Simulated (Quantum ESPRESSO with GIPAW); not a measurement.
# YCl₃: ⁸⁹Y shift tensor and powder pattern

YCl₃ in the monoclinic space group C2/m. The magnetic shielding tensors come from a GIPAW calculation (PBEsol, Quantum ESPRESSO), after the atoms had been relaxed in the given cell. The plot shows what the Y site would give in a powder that doesn't spin, from the shielding tensor alone; couplings to other nuclei are left out, and 2.1 ppm of broadening is added. No reference line is used, so all values count from the isotropic shift.

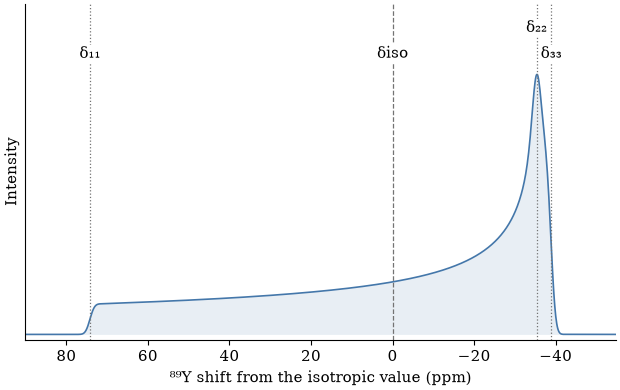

Each Y atom has six Cl at 2.63 Å. The pattern begins at δ₁₁ = 74.2 ppm, peaks at δ₂₂ = −35.3 ppm and ends at δ₃₃ = −38.9 ppm: the shifts with the field along each of the tensor's own axes. The span is 113.1 ppm. Fast spinning at the magic angle would gather all this into one line at zero, the mean of the three.

Measured cost of this study's runs, whether or not they are used above (PBEsol, YCl3, 8 atoms, k-mesh 3×3×3, cutoff 55 Ry), all on 4 MPI ranks of Arm Neoverse V1, shared host:

| program | run | wall time |
| --- | --- | --- |
| Quantum ESPRESSO | SCF | 60 s |
| Quantum ESPRESSO's gipaw.x | NMR shieldings | 9 min |

Each time is that of one step. Some steps read the files of earlier runs, which need not all be listed here.

[This study's Quantum ESPRESSO runs used a patched development version (8.0dev).]
